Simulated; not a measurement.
# Geometry relaxation of SiH₄O

SiH₄O, computed with RKS PBE0-D4/def2-TZVP.

Figures and captions count atoms from 1; the log counts them from 0 in places.

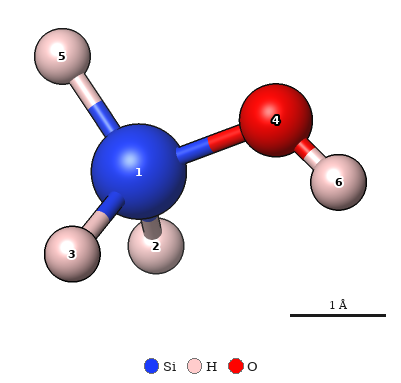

The structure as given in the input (ball-and-stick view, seen at a tilt; atoms are numbered from 1 in the order of the input). Bond lengths as drawn: H–O 0.96 Å, H–Si 1.48 to 1.49 Å and O–Si 1.65 Å.

Input:
```yaml
crystal:
  periodic: [false, false, false]
  atoms:
    - {symbol: Si, position_ang: [-1.221307, 0.294390, 1.612069]}
    - {symbol: H, position_ang: [-1.779937, -0.444580, 0.446446]}
    - {symbol: H, position_ang: [-0.464034, 1.465551, 1.090847]}
    - {symbol: O, position_ang: [-2.407212, 0.758476, 2.658458]}
    - {symbol: H, position_ang: [-0.320792, -0.587723, 2.387578]}
    - {symbol: H, position_ang: [-3.091188, 1.342104, 2.329189]}
basis:
  gaussian: {orbitals: def2-TZVP}
hamiltonian: {xc: pbe0, dispersion: d4}
relax: {f_tol: 0.005, max_steps: 200}
```

Run on 8 threads of AMD EPYC, 31 GiB of memory available, shared host.

Run as:
```bash
dft run in.yaml --threads 8 --pin off --events-out ev --progress --plain --max-ram 19148MiB
```

The program's output:
```
Functional definition: PBE0
  name "PBE0"
  cite "Adamo & Barone, J. Chem. Phys. 110, 6158 (1999) doi:10.1063/1.478522"
  cite "Perdew, Burke & Ernzerhof, Phys. Rev. Lett. 77, 3865 (1996) doi:10.1103/PhysRevLett.77.3865"
  parent pbe
  parameter a = 0.25
  parameter kappa = 0.804
  parameter beta = 0.06672455060314922
  exchange = (1 - a)*pbe_x(kappa = kappa, mu = beta*pi^2/3) + a*exact_x
  correlation = pbe_c(beta = beta)
595 factors; their error is unknown
mean field evaluation 1: about -9982.2165 eV, gradient 5.0e1 eV
mean field evaluation 2: about -9974.5178 eV, gradient 8.2e1 eV
mean field evaluation 4: about -9986.1924 eV, gradient 1.1e0 eV
mean field evaluation 8: about -9986.2332 eV, gradient 1.8e-1 eV
mean field -9986.23322118 eV, -366.9873019665 hartree, gradient 4.1e-5 eV, S^2 0.000000; 0 other end points of the search recorded, 0 dependent functions left out
the calculation of the forces begins
reference -9986.23324655 eV, -366.9873028988 hartree; 13, 13 occupied and 79, 79 virtual orbitals, 595 factors
relax step   1: F+E_penalty+E_count = -9986.28621995 eV  Δ(F+E_penalty+E_count) = +0.000e0 eV  max|allowed force component| = 3.629e-2 eV/Å  Δτ_max = 0.0000 Å  (23 SCF iters, accepted)
these checks for a lower state are left out or cut short: starts, cluster_reference, orbital_swaps, neighbouring_geometries, increment
595 factors; their error is unknown
mean field evaluation 16: about -9986.1953 eV, gradient 2.0e-1 eV
mean field -9986.23328696 eV, -366.9873043838 hartree, gradient 2.0e-5 eV, S^2 0.000000; 0 other end points of the search recorded, 0 dependent functions left out
the calculation of the forces begins
reference -9986.23331233 eV, -366.9873053162 hartree; 13, 13 occupied and 79, 79 virtual orbitals, 595 factors
relax step   2: F+E_penalty+E_count = -9986.28628400 eV  Δ(F+E_penalty+E_count) = -6.405e-5 eV  max|allowed force component| = 8.045e-3 eV/Å  Δτ_max = 0.0023 Å  (20 SCF iters, accepted)
these checks for a lower state are left out or cut short: starts, cluster_reference, orbital_swaps, neighbouring_geometries, increment
595 factors; their error is unknown
mean field -9986.23328869 eV, -366.9873044473 hartree, gradient 3.6e-5 eV, S^2 0.000000; 0 other end points of the search recorded, 0 dependent functions left out
the calculation of the forces begins
reference -9986.23331406 eV, -366.9873053797 hartree; 13, 13 occupied and 79, 79 virtual orbitals, 595 factors
relax step   3: F+E_penalty+E_count = -9986.28628663 eV  Δ(F+E_penalty+E_count) = -2.627e-6 eV  max|allowed force component| = 4.416e-3 eV/Å  Δτ_max = 0.0005 Å  (16 SCF iters, accepted)
595 factors; their error is unknown
mean field evaluation 32: about -9986.1952 eV, gradient 2.3e-1 eV
```

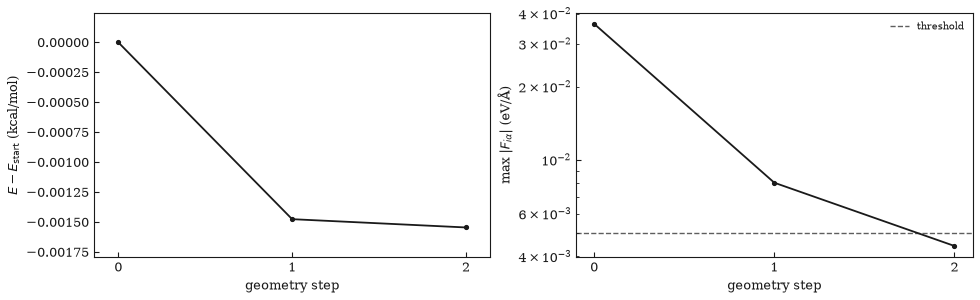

Progress of the relaxation, step by step (the first geometry is step 0 here and step 1 in the log). No atom moves by more than 0.005 Å after the best rigid fit. Over 2 geometry steps the energy falls by next to nothing (0.0 kcal/mol). Largest force component: 0.036 eV/Å at the start, 0.0044 eV/Å at the end.

```
mean field -9986.23328869 eV, -366.9873044473 hartree, gradient 3.6e-5 eV, S^2 0.000000; 1 other end points of the search recorded, 0 dependent functions left out
the calculation of the forces begins
reference -9986.23331406 eV, -366.9873053797 hartree; 13, 13 occupied and 79, 79 virtual orbitals, 595 factors
Total energy: -9986.28631200 eV, -366.9892530179 hartree
Atom 0 at    -1.222851     0.295389     1.612303 Å, force    -0.004293     0.001795     0.003494 eV/Å
Atom 1 at    -1.778233    -0.445644     0.446380 Å, force    -0.000234    -0.000151    -0.000045 eV/Å
Atom 2 at    -0.462273     1.464334     1.090720 Å, force     0.000127     0.000239     0.000085 eV/Å
Atom 3 at    -2.408205     0.758980     2.659220 Å, force     0.004416    -0.001645    -0.003856 eV/Å
Atom 4 at    -0.320454    -0.587322     2.385717 Å, force     0.000261    -0.000292     0.000279 eV/Å
Atom 5 at    -3.092454     1.342481     2.330247 Å, force    -0.000277     0.000055     0.000042 eV/Å
Dipole moment:    -0.140141     0.159650    -0.185971 e Å
```

Trajectory as extended XYZ (Å, eV, eV/Å), 3 frames, from step=1 to step=3:
```
6
Properties=species:S:1:pos:R:3:forces:R:3 step=1 energy=-9986.28622
Si   -1.2213    0.2944    1.6121   -0.0363   0.0220   0.0075
H    -1.7799   -0.4446    0.4464    0.0101  -0.0069  -0.0019
H    -0.4640    1.4656    1.0908    0.0110  -0.0059  -0.0018
O    -2.4072    0.7585    2.6585    0.0054  -0.0042   0.0016
H    -0.3208   -0.5877    2.3876    0.0093  -0.0049  -0.0044
H    -3.0912    1.3421    2.3292    0.0005  -0.0001  -0.0010
6
Properties=species:S:1:pos:R:3:forces:R:3 step=2 energy=-9986.28628
Si   -1.2228    0.2955    1.6120   -0.0076   0.0025   0.0080
H    -1.7783   -0.4461    0.4465    0.0002   0.0017  -0.0010
H    -0.4620    1.4645    1.0910   -0.0009  -0.0001  -0.0017
O    -2.4082    0.7589    2.6592    0.0068  -0.0024  -0.0065
H    -0.3206   -0.5871    2.3855    0.0023  -0.0021   0.0014
H    -3.0924    1.3425    2.3304   -0.0008   0.0005  -0.0002
6
Properties=species:S:1:pos:R:3:forces:R:3 step=3 energy=-9986.28629
Si   -1.2229    0.2954    1.6123   -0.0043   0.0018   0.0035
H    -1.7782   -0.4456    0.4464   -0.0002  -0.0002   0.0000
H    -0.4623    1.4643    1.0907    0.0001   0.0002   0.0001
O    -2.4082    0.7590    2.6592    0.0044  -0.0016  -0.0039
H    -0.3205   -0.5873    2.3857    0.0003  -0.0003   0.0003
H    -3.0925    1.3425    2.3302   -0.0003   0.0001   0.0000
```

Summary:

| quantity | value |
| --- | --- |
| outcome | converged |
| total energy | −9986.2863 eV |
| mean-field energy | −9986.2333 eV |
| dispersion energy | −0.0530 eV |
| SCF solution under orbital rotations | stable |
| largest force (length of the vector) at the end | 0.006 eV/Å |
| dipole moment | 1.36 D |
| wall time | 1.2 s (CPU time 7 s) |
| peak memory | 0.6 GiB |
